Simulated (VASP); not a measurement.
# Bands of ZrO₂ along high-symmetry lines, by element

ZrO₂ (space group Fm3̄m, No. 225); a = 5.143 Å. Computed with PBE in VASP (a plane-wave cutoff of 460 eV and 8 × 8 × 8 k-points). The size of the dots shows how much of each state lies on each element, as shares of the weight projected on atoms.

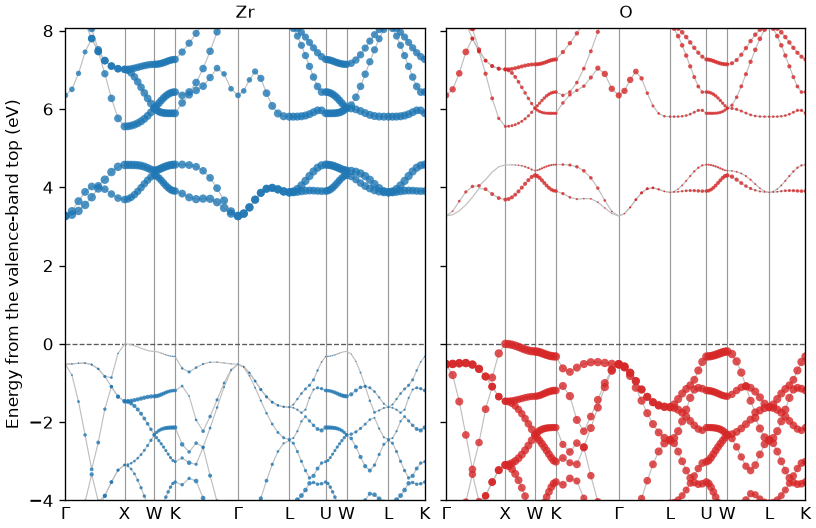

At the valence-band top, at X, nearly all of the weight lies on O. At the conduction-band bottom, at Γ, nearly all of the weight lies on Zr. Along this path the valence-band top lies at X and the conduction-band bottom at Γ. That makes an indirect gap of 3.27 eV. Vertical transitions start at 3.69 eV, at X. Gaps from PBE tend to fall short of measured ones, often by a third or more. Pure ZrO₂ takes this form only at high temperature.

Cost of the run (VASP, SCF and bands, PBE, ZrO2, 3 atoms, k-mesh 8×8×8, cutoff 460 eV): 18 s of wall time on 4 MPI ranks of AMD EPYC 7R43 (Zen 3), shared host.
